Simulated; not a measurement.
# Charge state 0 of B_i (4-fold void) in BP (F-43m), part 2 of 2

One charge state (0) of a self-interstitial in BP (F-43m), run in a cell of 54 host atoms with 1 B put in.

Plane-wave PAW DFT, r2SCAN; relaxation and single points of a defect supercell.

So far: The starting structure; Relaxation, r2SCAN.

## Step 2: Relaxation, r2SCAN (continued)

Level of this step: plane-wave PAW DFT, r2SCAN; relaxation of all atoms of a defect supercell.

Step by step:

```
step  energy less that of the first step (eV)  largest force component (eV/Å)
   1                                   0.0000                          2.1000
   2                                  -1.4096                          1.1265
   3                                  -1.8995                          0.4912
   4                                  -2.1214                          0.7782
   5                                  -2.3873                          0.6600
   6                                  -2.6319                          0.4013
   7                                  -2.6101                          0.5879
   8                                  -2.6917                          0.2183
   9                                  -2.6986                          0.0828
  10                                  -2.7000                          0.0250
  11                                  -2.7001                          0.0036
```

Relaxation step 7 was tried and not accepted.

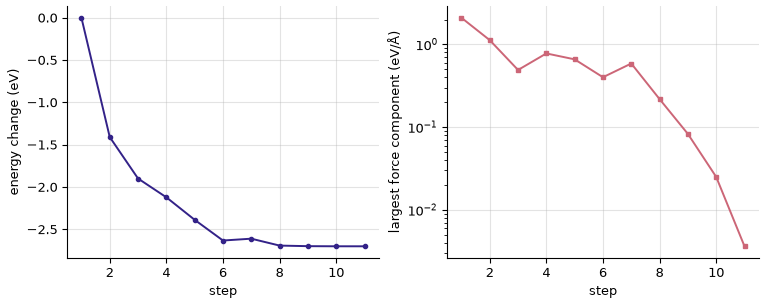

Energy and largest force along the relaxation.

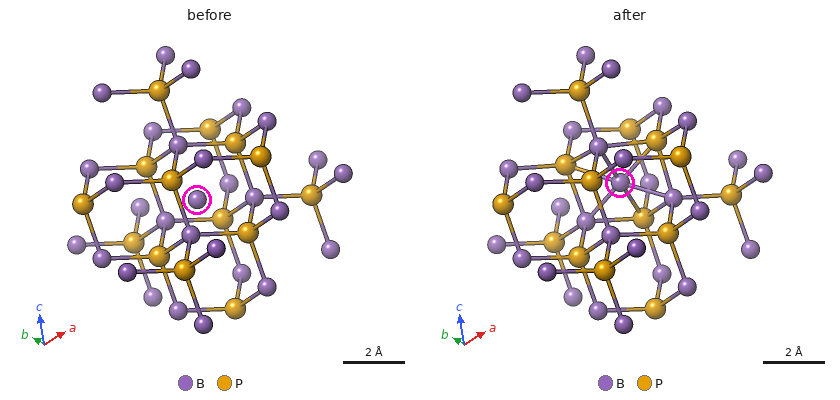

Before and after: the atoms that start within 5 Å of the centre. B55, which moves most, is ringed if it is among them.

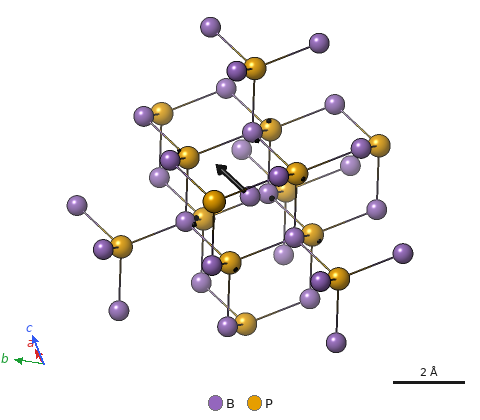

Displacements in the relaxation from the typed sites near the centre, exaggerated, the mean shift taken out; the longest in the cell stands for 0.93 Å.

The atoms that moved most (Å, from the sites as typed, ahead of the random displacement, the mean shift of all atoms taken out):

```
atom      dx      dy      dz  length
 B55   0.537   0.537   0.537   0.930
 B47  -0.060  -0.019  -0.061   0.088
 B37  -0.060  -0.060  -0.019   0.088
  B5  -0.019  -0.060  -0.060   0.088
 P40   0.021   0.021   0.070   0.076
 P24   0.070   0.021   0.021   0.076
 P54   0.020   0.070   0.020   0.076
 P22  -0.031  -0.038  -0.031   0.058
```

The largest force component ends at 0.0036 eV/Å, within the tolerance of 0.02 eV/Å. The energy fell by 2.70 eV, counted from the randomly displaced start.

Neighbours of B55 at the end:

```csv
atom,distance (Å)
B47,1.853
B5,1.853
B37,1.853
P24,1.943
P40,1.944
P54,1.944
B41,2.943
P22,2.954
P36,2.954
P52,2.954
P42,2.977
```

## Step 3: Single point

This run also reports how far each state near the gap is spread, and the spin density at the nuclei.

Contents of q0_M1.point/input.yaml:

```yaml
crystal:
  checkpoint: "../q0_M1.relax.run"
  host: checkpoint
basis:
  ecutwfc: 500
  xc_grid: 2
hamiltonian:
  xc: r2scan
kpoints:
  mp_grid: { grid: [2, 2, 2], shift: [0.5, 0.5, 0.5] }
magnetization:
  spin_polarized: true
  initial_magnetization: 1
  spin_locking: { lock_magnetization: hard }
scf:
  occupations: { method: fixed }
  max_iter: 100
output:
  forces: true
  eigenvalues: true
  charged_corrections:
    epsilon: 9.31
    static_epsilon: 9.42
    defect_position: [0.75, 0.083333, 0.75]
  eigenstates: { localisation: true }
  populations: true
  efg: {}
checkpoint:
  read: "../q0_M1.relax.run"
  write: "../q0_M1.point.run"
  compress: false
  write_wavefunctions: false
  write_every: 100000
```

Run with:

```
> dft run input.yaml --threads 4 --pin off --max-ram 7536MiB --backend cpu --events-out ev --progress --plain --runs-dir out
```

Numbers of over 12 decimals in the logs are rounded to 6 here.

Log:

```text
[...]
Warning: the atoms were moved onto the symmetric positions of the space group found under crystal.symmetry.tolerance 1.0e-5 (fractional; [...]
[...]
Warning: checkpoint.read: the run can stay near the saved state's solution: 28 site(s) moved relative to the saved geometry (max |Δs| = 5.891e-6 fractional); [...]
crystal.checkpoint: the structure is that of <dir>, a `relax` run, at its step 11: its result, under r2scan at a charge of 0 e; 55 atoms read, 0 with a starting moment; crystal.structure_sha256 for this input is
[...]
Crystal: 55 atoms, lattice volume = 630.197 Å³
Basis set: ecut = 500 eV, 16049 PW (Γ), exchange–correlation on 144×144×144 points (8 copies of the dense FFT grid, shifted against one another)
Bands: 165, of which v1, the nominal top of the filled ones, is band 110 counted from 1 (109 counted from 0)
Symmetry: 2 space group operations
[...]
k-points: 3 of 8 (time reversal used)
[...]
Starting moments: Σ|m| = 1 μB on 55 of 55 sites; this step starts from the density that it was given
[...]
SCF iter   1: F=—  HF=-24900.409799 eV  |F-HF|=—  |Δ(HF+E_count)|=         —  Δρ=3.93e-7 (↑3.80e-7 ↓3.93e-7)  dr2=1.70e-9  dr2_τ=5.39e-9  dr2_m=4.32e-10  M=1.000 μB ∫|m|=1.094 μB  β_m=1.20  ethr=5.42e-8  ⟨swp⟩=6.0  Hψ=6547  notcnv=0  defer=318
eigensolver tolerance schedule: the retry pair's looser diagonalisation over-reported the residual by 69841.03 of it (diagonalisation noise at an unbounded share of the residual, at the tolerance the schedule requests for it); [...]
[...]
SCF iter   2: F=—  HF=-24900.409588 eV  |F-HF|=—  |Δ(HF+E_count)|=   2.11e-4  Δρ=1.86e-7 (↑1.85e-7 ↓1.86e-7)  dr2=6.67e-10  dr2_τ=1.50e-11  dr2_m=2.42e-11  M=1.000 μB ∫|m|=1.094 μB  β_m=1.20  ethr=1.00e-12  ⟨swp⟩=14.0  Hψ=8496  notcnv=0  κ⁻¹=1.0e0(r=1)
SCF iter   3: F=-24900.409588 eV  HF=-24900.409588 eV  |F-HF|=1.64e-10  |Δ(HF+E_count)|=  1.64e-10  Δρ=1.36e-7 (↑1.35e-7 ↓1.36e-7)  dr2=3.83e-10  dr2_τ=1.88e-12  dr2_m=8.20e-13  M=1.000 μB ∫|m|=1.094 μB  ethr=1.00e-12  ⟨swp⟩=1.0  Hψ=1726  notcnv=0
SCF 1 converged in 3 iterations: F = -24900.409588 eV  dr2 = 3.83e-10
[...]
this state was not tested for a lower state beside it, because the mixer in use, unlike msr1, does not test its closes by its own steps (another_mixer; see scf.mixing.algorithm and scf.lower_state_search)
SCF converged after 3 iterations
Magnetization: 1.0000 μB (110.0000 up, 109.0000 down)
Absolute magnetization: 1.0979 μB (∫|ρ↑−ρ↓|, with the PAW one-centre terms)
[...]
Per-site moments (μB) at R_I (Å): [(0.00409184, 0.796590), (0.00496524, 0.808119), (0.00171954, 0.804719), [... 52 left out ...]
Free energy (F): -24900.409588 eV
[...]
Internal energy: -24900.409588 eV  (E = F + TS)
E sigma→0 (E₀):  -24900.409588 eV
Fermi energy:    10.460830 (↑ 10.622304, ↓ 9.961509) eV
[...]
--- Forces (eV/Å), atoms counted from 1 ---
  atom   1  B      0.00052847     0.00068064     0.00052847
  atom   2  P      0.00005431    -0.00050339     0.00005431
  [... 2 atoms left out ...]
  atom   5  B     -0.00118772    -0.00044798    -0.00090008
  [... 16 atoms left out ...]
  atom  22  P     -0.00051388     0.00038963    -0.00051388
  [... 1 atom left out ...]
  atom  24  P      0.00267554    -0.00266700    -0.00167303
  [... 11 atoms left out ...]
  atom  36  P     -0.00069538     0.00041310     0.00223661
  atom  37  B     -0.00090008    -0.00044798    -0.00118772
  [... 2 atoms left out ...]
  atom  40  P     -0.00167303    -0.00266700     0.00267554
  atom  41  B     -0.00048236    -0.00110737    -0.00048236
  [... 5 atoms left out ...]
  atom  47  B      0.00031745     0.00042543     0.00031745
  [... 4 atoms left out ...]
  atom  52  P      0.00223661     0.00041310    -0.00069538
  [... 2 atoms left out ...]
  atom  55  B      0.00047615     0.00028935     0.00047615
  max |Σ_I F_I| component: 1.51e-3 eV/Å
--- PAW observables at the nuclei: V_zz in 10²¹ V/m², potentials from the cell's mean, atoms counted from 1 ---
  [... 8 lines on atoms farther from the defect left out ...]
  atom   5  B  V_zz =    -0.533722   η = 0.5314   by run symmetry: allowed
            electrostatic potential = -325.345203 V   contact ρ = 484.757343 e/Å³   contact ρ_s (e/Å³): all electrons +0.138311, valence +0.123922
  [... 32 lines on atoms farther from the defect left out ...]
  atom  22  P  V_zz =    -0.383980   η = 0.9646   by run symmetry: allowed
[...]
atom  24  P  V_zz =    -4.513748   η = 0.0405   by run symmetry: allowed
[...]
atom  36  P  V_zz =    -0.385616   η = 0.9664   by run symmetry: allowed
[...]
atom  37  B  V_zz =    -0.533722   η = 0.5314   by run symmetry: allowed
[...]
atom  40  P  V_zz =    -4.513748   η = 0.0405   by run symmetry: allowed
[...]
atom  41  B  V_zz =    -0.034647   η = 0.0044   by run symmetry: allowed
[...]
atom  47  B  V_zz =    -0.534409   η = 0.5358   by run symmetry: allowed
[...]
atom  52  P  V_zz =    -0.385616   η = 0.9664   by run symmetry: allowed
[...]
atom  55  B  V_zz =    -3.241069   η = 0.0000   by run symmetry: allowed
[...]
--- Band table (eV; the first three rows and the last of 6) ---
[...]
[... further k-points left out ...]
--- Löwdin populations: 55 sites ---
  site symbol       q [e]    m [muB]
     0      B      3.7139     0.0107
     1      P      4.2397     0.0137
  [... 2 atoms left out ...]
     4      B      3.5570     0.0117
  [... 16 atoms left out ...]
    21      P      4.2325     0.0110
  [... 1 atom left out ...]
    23      P      4.0886     0.0480
  [... 11 atoms left out ...]
    35      P      4.2326     0.0110
    36      B      3.5570     0.0117
  [... 2 atoms left out ...]
    39      P      4.0886     0.0480
    40      B      3.7004     0.0068
  [... 5 atoms left out ...]
    46      B      3.5569     0.0117
  [... 4 atoms left out ...]
    51      P      4.2326     0.0110
  [... 2 atoms left out ...]
    54      B      3.5135     0.2273
  spilling = 0.009457 (of n_electrons = 219.000000)
```

The job ended after 56 s (4 threads of Arm Neoverse V2, shared host; peak memory 3 GiB).

The column dr2 measures how far the density is from self-consistency, as an energy; F and HF (Harris–Foulkes) agree once it is small.

States next to the filling edge at the first k-point, on the run's own zero (eigenstates.tsv). The participation number counts the atoms that a state is spread over, of 55; bands count from 0.

| spin | band | energy (eV) | occupation | participation | largest share on | share |
| --- | --- | --- | --- | --- | --- | --- |
| down | 103 | 8.148 | 1.00 | 53.4 | B41 | 0.03 |
| down | 104 | 8.148 | 1.00 | 53.4 | B41 | 0.03 |
| down | 105 | 8.265 | 1.00 | 52.8 | B33 | 0.03 |
| down | 106 | 9.114 | 1.00 | 53.8 | B41 | 0.02 |
| down | 107 | 9.114 | 1.00 | 53.8 | B41 | 0.02 |
| down | 108 | 9.829 | 1.00 | 9.7 | B55 | 0.29 |
| down | 109 | 10.299 | 0.00 | 17.3 | B55 | 0.18 |
| down | 110 | 10.969 | 0.00 | 44.5 | P24 | 0.05 |
| down | 111 | 10.970 | 0.00 | 44.6 | P54 | 0.06 |
| down | 112 | 11.422 | 0.00 | 45.3 | P54 | 0.04 |
| down | 113 | 11.422 | 0.00 | 45.3 | P24 | 0.04 |
| up | 104 | 8.138 | 1.00 | 53.3 | B41 | 0.03 |
| up | 105 | 8.235 | 1.00 | 52.6 | B33 | 0.03 |
| up | 106 | 9.102 | 1.00 | 53.7 | B41 | 0.02 |
| up | 107 | 9.102 | 1.00 | 53.7 | B41 | 0.02 |
| up | 108 | 9.614 | 1.00 | 8.2 | B55 | 0.33 |
| up | 109 | 9.961 | 1.00 | 16.7 | B55 | 0.18 |
| up | 110 | 10.905 | 0.00 | 41.7 | P24 | 0.06 |
| up | 111 | 10.905 | 0.00 | 41.8 | P54 | 0.07 |
| up | 112 | 11.365 | 0.00 | 43.9 | P54 | 0.04 |
| up | 113 | 11.365 | 0.00 | 43.9 | P28 | 0.04 |
| up | 114 | 11.592 | 0.00 | 47.5 | P2 | 0.04 |

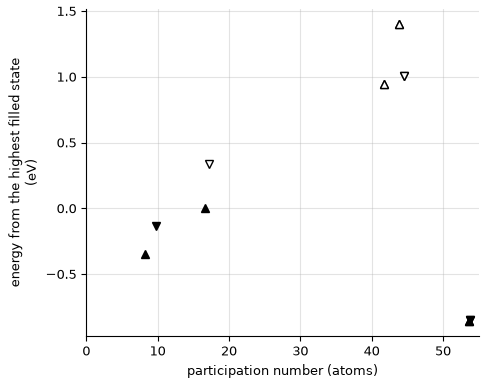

States next to the filling edge at the first k-point: energy against spread. Filled marks are occupied, open marks empty; triangles up and down are the spins.

Valence electrons by atom (Löwdin), nearest atoms first, with the excess over far atoms of the same element, which can also hold differences between inequivalent host sites (the log counts sites from 0):

```csv
atom,distance from the centre (Å),electrons,excess
B55,0.93,3.514,-0.178
B47,1.90,3.557,-0.135
B5,1.91,3.557,-0.134
B37,1.91,3.557,-0.134
B41,2.01,3.700,0.009
P22,2.30,4.233,-0.005
P52,2.30,4.233,-0.005
P36,2.31,4.233,-0.005
```

The largest moments in the atoms' spheres: B55 0.11, P54 0.02, P40 0.02, P24 0.02, P32 0.02, P16 0.02 μB.

Contact couplings A = (2/3) μ0 ge μB gN μN ρs / (2S h), for each element's most abundant magnetic isotope:

```csv
atom,isotope,distance from the centre (Å),contact spin density (e/Å³),A (MHz)
B55,11B,0.93,2.22,470.8
P54,31P,2.34,1.02,274.9
P24,31P,2.34,1.02,274.8
P40,31P,2.34,1.02,274.8
P16,31P,3.92,0.686,184.1
P32,31P,3.92,0.686,184.1
P28,31P,3.91,0.685,183.8
P48,31P,3.94,0.210,56.5
P6,31P,3.94,0.210,56.4
P38,31P,3.93,0.210,56.4
```

From the caveats of place-levels on the r2SCAN run of this state at a 2×2×2 shifted mesh, each cut to its opening words:

- charge 0 (1 μB): its alignment with the host at atomic sites is doubtful: the mean over the far sites moves by -0.0696 eV from their farther parts to their nearer, more than [...]
- charge 0 (1 μB): flagged: stability check not made

## Step 4: What came out

* charge: 0
* total moment: 1.00 μB, locked in the input
* energy gained in the first finished relaxation of this state as set up: 2.70 eV, from the start as set up
* largest displacement from the places given at the start: 0.93 Å
* neighbours of B55: B 1.85, B 1.85, B 1.85, P 1.94, P 1.94, P 1.94 Å
* states at the filling edge: highest filled above lowest empty

**Reading.** At charge 0 the cell relaxes by 2.70 eV from its start (a figure that depends in part on that start) in its first finished relaxation; after the last one (r2SCAN) atoms stand up to 0.93 Å from the places given at the start. place-levels (r2SCAN) holds charge 0 at 1 μB, and puts (+1/0) at 0.55 eV above the valence top, with a gap of 1.41 eV. The energy fell by 2.700 eV from the randomly displaced start; against the sites as typed, B55 ends farthest off, by 0.93 Å, once the mean shift is taken out. B55 ends 0.93 Å from where it was put, so the defect's name tells the start alone. Under r2SCAN at a 2×2×2 shifted mesh, the highest filled level lies above the lowest empty one, over k-points or spin channels, which fixed occupations don't describe. Keep in mind: r2SCAN makes the gap too small and tends to spread out bound carriers.

[Logs are printed without paths, hosts, clocks, repeated set-up lines and the standing remarks that a program may print on its own settings, such as how far it seeks lower states.]

[Hosts, paths, dates, database ids (printed as entryN), source tags and the programs' standing remarks are cut or masked in the printed files.]

[A defect's name tells the site on which it was built; relaxed atoms can leave that site.]

[For some hosts the program warned that the k-mesh of the response run may be too coarse for force constants and the static dielectric constant; such warnings are not shown here.]
